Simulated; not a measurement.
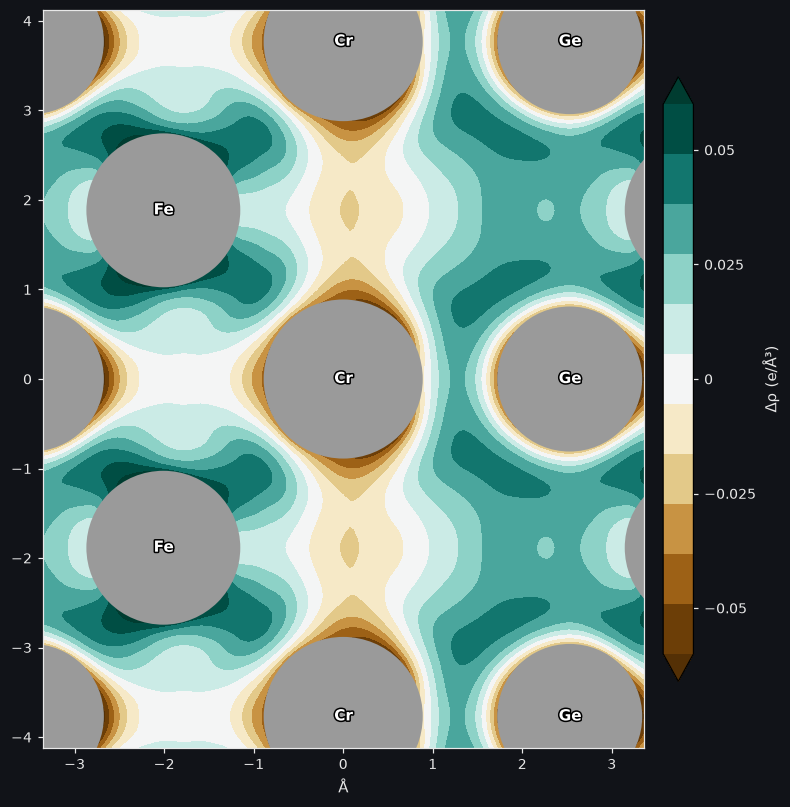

Figure. Cr$_{3}$Fe$_{3}$GeAs$_{2}$. Deformation density (self-consistent density less superposed neutral spherical atoms): a map on the (100) plane of the conventional cell of the magnetic structure, with grey discs over the atomic cores. Cores are masked to 0.9 Å (Cr), 0.9 Å (Fe), 0.8 Å (Ge) and 0.8 Å (As).

Space group P-62m; the calculation finds a residual pressure of about −9 GPa at this fixed cell; spin-polarised. Net moment 5.0 μB in the 9-atom cell of the calculation; other magnetic orders weren't tried. Another magnetic order may lie lower. The cell comes from a database of computed structures, not from a measurement.

Method: DFT PBEsol, scalar-relativistic, plane waves, PAW.

Core electrons are frozen (PAW), so the fields are smoothed inside the atomic spheres.

Input file:

```
crystal:
  lattice:
    - [6.0130002139, 0.0, 0.0]
    - [-3.006500107, 5.2074109382, 0.0]
    - [0.0, 0.0, 3.768564]
  atoms:
    - { symbol: Cr, position: [0.420722, 0.420722, 0.5], spin: -3.0 }
    - { symbol: Cr, position: [0.579278, 0.0, 0.5], spin: -3.0 }
    - { symbol: Cr, position: [0.0, 0.579278, 0.5], spin: -3.0 }
    - { symbol: Fe, position: [0.754827, 0.754827, 0.0], spin: 4.0 }
    - { symbol: Fe, position: [0.245173, 0.0, 0.0], spin: 4.0 }
    - { symbol: Fe, position: [0.0, 0.245173, 0.0], spin: 4.0 }
    - { symbol: Ge, position: [0.0, 0.0, 0.5] }
    - { symbol: As, position: [0.66666667, 0.33333333, 0.0] }
    - { symbol: As, position: [0.33333333, 0.66666667, 0.0] }
magnetization:
  spin_polarized: true
basis:
  ecutwfc: 420
  fft_grid_basis: typed
kpoints:
  mp_grid: { grid: [9, 9, 10] }
hamiltonian:
  xc: pbesol
  pseudopotentials: { kind: paw }
scf:
  occupations: { method: gaussian, width: 0.05 }
output:
  forces: true
  stress: true
  eigenvalues: true
  bader: true
  write_density: true
  volumetric_format: npy
  populations: true
  elf: true
```

Command:

```sh
dft run input.yaml --threads 2 --pin off --max-ram 4096MiB --backend cpu --events-out ev --progress --plain --runs-dir out
```

The picture shows the conventional cell of the magnetic structure (a = 6.01 Å, b = 6.01 Å, c = 3.77 Å, α = 90.00°, β = 90.00°, γ = 120.00°).

What does the deformation density say about the bonding?

As–Fe (2.32 Å): Δρ is +0.09 e/Å³ at the midpoint, where it peaks: a build-up of bond charge (this contact isn't in the plane drawn).
Fe–Ge (2.39 Å): Δρ is +0.04 e/Å³ at the midpoint.
Cr–Ge (2.53 Å): Δρ is +0.03 e/Å³ at the midpoint.
Fe–Fe (2.55 Å): Δρ is +0.03 e/Å³ at the midpoint (this contact isn't in the plane drawn).
Over the whole cell, outside the masked cores, the largest gain, 0.09 e/Å³, lies 1.1 Å from an iron nucleus and 1.3 Å from an arsenic one, and the largest loss lies at the edge of the masked cores of Cr, Ge and As.
The rearranged charge, half the integral of |Δρ|, is about 0.21 e an atom.
Bader charges: Cr +0.77, Fe −0.06, Ge −0.44 and As −0.84 e.

Metal or insulator at this level?

It is a metal at this level of theory.

Caution: this solution isn't shown to be the electronic ground state.

The run behind this (9 atoms in its input) needed 8.1 min of wall time on 2 threads of Arm Neoverse N1, with a peak memory of 1.4 GiB. The host was shared, so the time is rough. The program was a development build.
